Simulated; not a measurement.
# C₂H₇PS: one molecule under many settings

How do the results and run time of C₂H₇PS respond when the settings are drawn wide?

Method: the settings change from run to run; program: unnamed code, Gaussian basis.

### Step 1. The molecule

The geometry comes from an earlier relaxation with PBE0-D4 in a triple-zeta def2 set; it is a stationary point, not always the lowest conformer.

SMILES `CCSP`, 11 atoms, charge 0, spin multiplicity 1.

Atoms are counted from 1 here; the program's logs count them from 0.

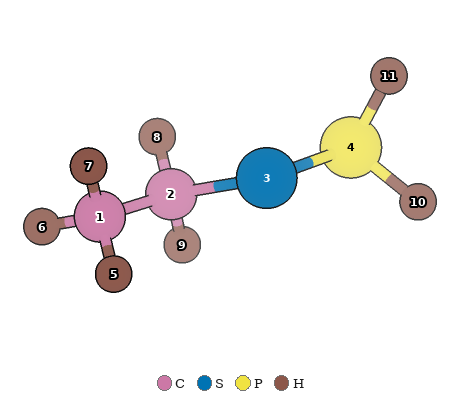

The structure; carbon pink, sulfur blue, phosphorus yellow, hydrogen brown; atoms are numbered from 1 in the order of the file.

Coordinates:

```
C     0.7475    1.6746    0.3827
C     0.2107    0.4862   -0.3883
S    -0.3308   -0.7876    0.7971
P    -0.9789   -2.2676   -0.5501
H    -0.0182    2.1022    1.0336
H     1.0770    2.4523   -0.3101
H     1.5993    1.3903    1.0043
H     0.9792    0.0603   -1.0353
H    -0.6397    0.7744   -1.0083
H    -2.2360   -2.5562    0.0432
H    -0.3449   -3.3861    0.0517
```

### Step 2. B3LYP5/cc-pVDZ

Set apart from the defaults: finite nuclei, high accuracy, the search for lower states set to light.

in.yaml

```yaml
crystal:
  periodic: [false, false, false]
  atoms:
    - {symbol: C, position_ang: [0.747495, 1.674588, 0.382742]}
    - {symbol: C, position_ang: [0.210723, 0.486233, -0.388323]}
    - {symbol: S, position_ang: [-0.330801, -0.787605, 0.797081]}
    - {symbol: P, position_ang: [-0.978883, -2.267568, -0.550103]}
    - {symbol: H, position_ang: [-0.018155, 2.102209, 1.033643]}
    - {symbol: H, position_ang: [1.076996, 2.452317, -0.310082]}
    - {symbol: H, position_ang: [1.599284, 1.390346, 1.004320]}
    - {symbol: H, position_ang: [0.979169, 0.060302, -1.035281]}
    - {symbol: H, position_ang: [-0.639674, 0.774415, -1.008267]}
    - {symbol: H, position_ang: [-2.235988, -2.556237, 0.043214]}
    - {symbol: H, position_ang: [-0.344864, -3.386101, 0.051657]}
basis:
  gaussian: {orbitals: cc-pVDZ, nuclear_model: gaussian}
hamiltonian: {xc: {name: B3LYP5}}
accuracy: high
scf: {lower_state_search: light}
```

Started as:

```console
$ dft run in.yaml --threads 4 --pin off --events-out ev --progress --plain --max-ram 10444MiB
```

The program printed:

```text
Functional definition: B3LYP5
  name "B3LYP5"
  cite "Stephens, Devlin, Chabalowski & Frisch, J. Phys. Chem. 98, 11623 (1994) doi:10.1021/j100096a001"
  cite "Becke, Phys. Rev. A 38, 3098 (1988) doi:10.1103/PhysRevA.38.3098"
  cite "Lee, Yang & Parr, Phys. Rev. B 37, 785 (1988) doi:10.1103/PhysRevB.37.785"
  cite "Vosko, Wilk & Nusair, Can. J. Phys. 58, 1200 (1980) doi:10.1139/p80-159"
  parameter a0 = 0.2
  parameter ax = 0.72
  parameter ac = 0.81
  exchange = (1 - a0 - ax)*slater_x + ax*b88_x + a0*exact_x
  correlation = (1 - ac)*vwn5_c + ac*lyp_c
2414 factors; integrals over basis functions are off by at most 4.0e-9 eV
mean field evaluation 1: about -22302.8293 eV, gradient 4.6e1 eV
mean field evaluation 2: about -22298.9759 eV, gradient 5.9e1 eV
mean field evaluation 4: about -22308.2173 eV, gradient 2.3e0 eV
mean field evaluation 8: about -22308.4483 eV, gradient 1.7e-1 eV
mean field evaluation 16: about -22308.4484 eV, gradient 3.7e-5 eV
mean field -22308.44840157 eV, -819.8203575484 hartree, gradient 1.1e-8 eV, S^2 0.000000; 0 other end points of the search recorded, 0 dependent functions left out
reference -22308.44844676 eV, -819.8203592091 hartree; 25, 25 occupied and 74, 74 virtual orbitals, 2414 factors
Total energy: -22308.44844676 eV, -819.8203592091 hartree
```

It took 3.4 s on 4 threads of Arm Neoverse V1, shared host.

### Step 3. revPBE/6-31++G**

Options: atoms shaken by 0.03 Å, D3(BJ) with three-body dispersion.

in.yaml

```yaml
crystal:
  periodic: [false, false, false]
  atoms:
    - {symbol: C, position_ang: [0.722581, 1.707374, 0.391635]}
    - {symbol: C, position_ang: [0.226562, 0.480196, -0.364641]}
    - {symbol: S, position_ang: [-0.354997, -0.752135, 0.863465]}
    - {symbol: P, position_ang: [-0.992610, -2.271843, -0.565113]}
    - {symbol: H, position_ang: [0.015034, 2.051014, 0.989806]}
    - {symbol: H, position_ang: [1.091008, 2.482512, -0.312619]}
    - {symbol: H, position_ang: [1.630199, 1.367844, 1.050384]}
    - {symbol: H, position_ang: [0.979957, -0.011033, -1.048293]}
    - {symbol: H, position_ang: [-0.630774, 0.777871, -0.969359]}
    - {symbol: H, position_ang: [-2.164128, -2.578441, 0.025216]}
    - {symbol: H, position_ang: [-0.343814, -3.376908, 0.066272]}
basis:
  gaussian: {orbitals: "6-31++G**"}
hamiltonian: {xc: {name: revPBE}, dispersion: d3bjatm}
```

Launched as before.

The program printed:

```text
Functional definition: revPBE
  name "revPBE"
  cite "Zhang & Yang, Phys. Rev. Lett. 80, 890 (1998) doi:10.1103/PhysRevLett.80.890"
  cite "Perdew, Burke & Ernzerhof, Phys. Rev. Lett. 77, 3865 (1996) doi:10.1103/PhysRevLett.77.3865"
  parameter kappa = 1.245
  parameter beta = 0.06672455060314922
  exchange = pbe_x(kappa = kappa, mu = beta*pi^2/3)
  correlation = pbe_c(beta = beta)
1315 factors; their error is unknown
mean field evaluation 1: about -22294.7431 eV, gradient 6.9e1 eV
mean field evaluation 2: about -22249.2580 eV, gradient 1.4e2 eV
mean field evaluation 4: about -22306.4609 eV, gradient 1.3e1 eV
mean field evaluation 8: about -22307.0240 eV, gradient 7.9e-2 eV
mean field evaluation 16: about -22306.9522 eV, gradient 4.7e-5 eV
mean field -22306.95220344 eV, -819.7653732813 hartree, gradient 4.7e-5 eV, S^2 0.000000; 0 other end points of the search recorded, 0 dependent functions left out
reference -22306.95231677 eV, -819.7653774458 hartree; 25, 25 occupied and 101, 101 virtual orbitals, 1315 factors
Total energy: -22307.59094017 eV, -819.7888464229 hartree
```

Wall time 1.2 s (4 threads of Arm Neoverse V1, shared host).

### Step 4. wPBEh/def2-mTZVP

Set apart from the defaults: charge -1, multiplicity 2, restricted open-shell orbitals, atoms shaken by 0.15 Å.

in.yaml

```yaml
crystal:
  periodic: [false, false, false]
  atoms:
    - {symbol: C, position_ang: [0.804524, 1.818263, 0.192977]}
    - {symbol: C, position_ang: [0.318949, 0.214233, -0.700461]}
    - {symbol: S, position_ang: [-0.052557, -0.688153, 0.620034]}
    - {symbol: P, position_ang: [-0.920174, -2.198998, -0.790087]}
    - {symbol: H, position_ang: [0.081803, 2.141031, 1.006198]}
    - {symbol: H, position_ang: [1.071461, 2.386660, -0.339035]}
    - {symbol: H, position_ang: [1.811085, 1.320667, 0.760232]}
    - {symbol: H, position_ang: [0.801440, 0.186800, -0.707685]}
    - {symbol: H, position_ang: [-0.531280, 0.769772, -1.002239]}
    - {symbol: H, position_ang: [-2.147044, -2.444265, 0.305467]}
    - {symbol: H, position_ang: [-0.266406, -3.503520, -0.024518]}
basis:
  gaussian: {orbitals: def2-mTZVP}
total_charge: -1
magnetization: {spin_polarized: false, initial_magnetization: 1}
hamiltonian: {xc: {name: wPBEh}}
```

Launched as before.

The program printed, shortened:

```text
Functional definition: wPBEh
  name "wPBEh"
  cite "Heyd, Scuseria & Ernzerhof, J. Chem. Phys. 118, 8207 (2003) doi:10.1063/1.1564060"
  cite "Krukau, Vydrov, Izmaylov & Scuseria, J. Chem. Phys. 125, 224106 (2006) doi:10.1063/1.2404663"
  cite "Heyd & Scuseria, J. Chem. Phys. 120, 7274 (2004) doi:10.1063/1.1668634"
  cite "Ernzerhof & Perdew, J. Chem. Phys. 109, 3313 (1998) doi:10.1063/1.476928"
  cite "Perdew, Burke & Ernzerhof, Phys. Rev. Lett. 77, 3865 (1996) doi:10.1103/PhysRevLett.77.3865"
  parent pbe
[...]
970 factors; integrals over basis functions are off by at most 1.1e-3 eV
123 factors; integrals over basis functions are off by at most 7.3e-7 eV
[...]
mean field -22269.05245750 eV, -818.3725833073 hartree, gradient 2.0e-5 eV, S^2 0.750000; 9 other end points of the search recorded, 0 dependent functions left out
reference -22269.05250098 eV, -818.3725849050 hartree; 26, 25 occupied and 77, 78 virtual orbitals, 970 factors
Total energy: -22269.05250098 eV, -818.3725849050 hartree
```

It took 7 s on 4 threads of Arm Neoverse V1, shared host.

### Step 5. revPBE/6-31G*

Options: a grid of angular degree 11, D3(BJ) with three-body dispersion.

in.yaml

```yaml
crystal:
  periodic: [false, false, false]
  atoms:
    - {symbol: C, position_ang: [0.747495, 1.674588, 0.382742]}
    - {symbol: C, position_ang: [0.210723, 0.486233, -0.388323]}
    - {symbol: S, position_ang: [-0.330801, -0.787605, 0.797081]}
    - {symbol: P, position_ang: [-0.978883, -2.267568, -0.550103]}
    - {symbol: H, position_ang: [-0.018155, 2.102209, 1.033643]}
    - {symbol: H, position_ang: [1.076996, 2.452317, -0.310082]}
    - {symbol: H, position_ang: [1.599284, 1.390346, 1.004320]}
    - {symbol: H, position_ang: [0.979169, 0.060302, -1.035281]}
    - {symbol: H, position_ang: [-0.639674, 0.774415, -1.008267]}
    - {symbol: H, position_ang: [-2.235988, -2.556237, 0.043214]}
    - {symbol: H, position_ang: [-0.344864, -3.386101, 0.051657]}
basis:
  gaussian: {orbitals: "6-31G*", final_grid: {core_spheres: 5, valence_spheres: 4, degree: 11}}
hamiltonian: {xc: {name: revPBE}, dispersion: d3bjatm}
output: {forces: true}
```

Same command.

The program printed, shortened:

```text
Functional definition: revPBE
  name "revPBE"
  cite "Zhang & Yang, Phys. Rev. Lett. 80, 890 (1998) doi:10.1103/PhysRevLett.80.890"
  cite "Perdew, Burke & Ernzerhof, Phys. Rev. Lett. 77, 3865 (1996) doi:10.1103/PhysRevLett.77.3865"
[...]
1070 factors; their error is unknown
[...]
mean field -22307.03381903 eV, -819.7683725987 hartree, gradient 2.3e-5 eV, S^2 0.000000; 0 other end points of the search recorded, 0 dependent functions left out
[...]
reference -22307.03386575 eV, -819.7683743157 hartree; 25, 25 occupied and 57, 57 virtual orbitals, 1070 factors
Total energy: -22307.67263872 eV, -819.7918487895 hartree
Atom 0 at     0.747495     1.674588     0.382742 Å, force     0.036239     0.058832     0.029326 eV/Å
Atom 1 at     0.210723     0.486233    -0.388323 Å, force     0.099924     0.256083    -0.259488 eV/Å
Atom 2 at    -0.330801    -0.787605     0.797081 Å, force     0.034512     0.070822     0.841518 eV/Å
Atom 3 at    -0.978883    -2.267568    -0.550103 Å, force    -0.096398    -0.216469    -0.796721 eV/Å
Atom 4 at    -0.018155     2.102209     1.033643 Å, force    -0.322293     0.227139     0.245802 eV/Å
Atom 5 at     1.076996     2.452317    -0.310082 Å, force     0.115431     0.279268    -0.222891 eV/Å
Atom 6 at     1.599284     1.390346     1.004320 Å, force     0.384329    -0.091331     0.229195 eV/Å
Atom 7 at     0.979169     0.060302    -1.035281 Å, force     0.222740    -0.232096    -0.180297 eV/Å
Atom 8 at    -0.639674     0.774415    -1.008267 Å, force    -0.318777     0.007797    -0.170143 eV/Å
Atom 9 at    -2.235988    -2.556237     0.043214 Å, force    -0.267058    -0.097217     0.141483 eV/Å
Atom 10 at    -0.344864    -3.386101     0.051657 Å, force     0.111351    -0.262828     0.142215 eV/Å
Dipole moment:     0.038045     0.094297    -0.130867 e Å
```

Run time: 0.5 s. Hardware: 4 threads of Arm Neoverse V1, shared host.

Largest force 0.845 eV/Å, dipole 0.80 D.

### Step 6. SPW92/aug-cc-pVTZ

This run has charge +1, multiplicity 2.

in.yaml: that of step 5 with these lines changed.

```diff
@@ -15,4 +15,5 @@
 basis:
-  gaussian: {orbitals: "6-31G*", final_grid: {core_spheres: 5, valence_spheres: 4, degree: 11}}
-hamiltonian: {xc: {name: revPBE}, dispersion: d3bjatm}
-output: {forces: true}
+  gaussian: {orbitals: aug-cc-pVTZ}
+total_charge: 1
+magnetization: {spin_polarized: true, initial_magnetization: 1}
+hamiltonian: {xc: {name: SPW92}}
```

Launched as before.

The program printed:

```text
Functional definition: SPW92
  name "SPW92"
  cite "Dirac, Proc. Camb. Phil. Soc. 26, 376 (1930) doi:10.1017/S0305004100016108"
  cite "Slater, Phys. Rev. 81, 385 (1951) doi:10.1103/PhysRev.81.385"
  cite "Perdew & Wang, Phys. Rev. B 45, 13244 (1992) doi:10.1103/PhysRevB.45.13244"
  exchange = slater_x
  correlation = pw_c
1510 factors; their error is unknown
mean field evaluation 1: about -22187.3580 eV, gradient 7.1e1 eV
mean field evaluation 2: about -21868.9133 eV, gradient 1.8e2 eV
mean field evaluation 4: about -22205.3747 eV, gradient 3.4e1 eV
mean field evaluation 8: about -22212.5202 eV, gradient 5.3e0 eV
mean field evaluation 16: about -22212.7021 eV, gradient 7.1e-1 eV
mean field evaluation 32: about -22212.6565 eV, gradient 2.4e-6 eV
mean field evaluation 64: about -22210.7035 eV, gradient 4.3e0 eV
mean field -22212.65651887 eV, -816.3000707890 hartree, gradient 2.4e-6 eV, S^2 0.751689; 5 other end points of the search recorded, 0 dependent functions left out
reference -22212.65657295 eV, -816.3000727766 hartree; 25, 24 occupied and 328, 329 virtual orbitals, 1510 factors
Total energy: -22212.65657295 eV, -816.3000727766 hartree
```

Wall time 19 s (4 threads of Arm Neoverse V1, shared host); peak memory 1.8 GiB.

⟨S²⟩ 0.752.

(Part 1 of 2 ends here.)
